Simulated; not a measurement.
# Si₀.₂₅Ge₀.₇₅: bonds in an alloy

A diamond-type alloy, Si₀.₂₅Ge₀.₇₅, in a cell of 32 atoms, relaxed to a mean lattice constant of 5.678 Å. Computed with PBE (a plane-wave cutoff of 420 eV and 3 × 2 × 2 k-points). The mixed sites were filled at random, and cell and atoms were relaxed.

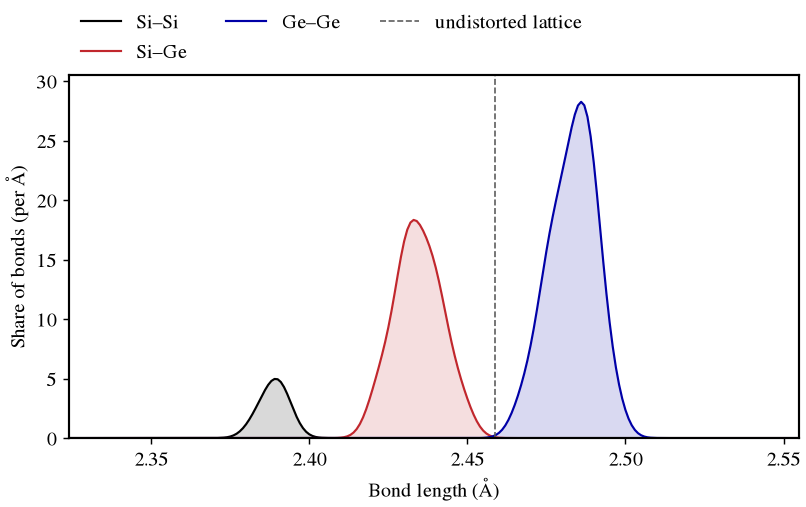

Si–Si bonds average 2.389 Å, Si–Ge bonds 2.434 Å and Ge–Ge bonds 2.483 Å. On the undistorted lattice of this size all of them would measure 2.459 Å (dashed). X-ray diffraction sees that mean lattice; the bonds keep much of their own lengths by bending the angles. The curves are smoothed by 0.004 Å.

Cost of the run (cell relaxation, PBE, SiGe3, 32 atoms, k-mesh 3×2×2, cutoff 420 eV): 58 s of wall time on 8 threads of Intel Xeon at 2.70GHz, shared host.
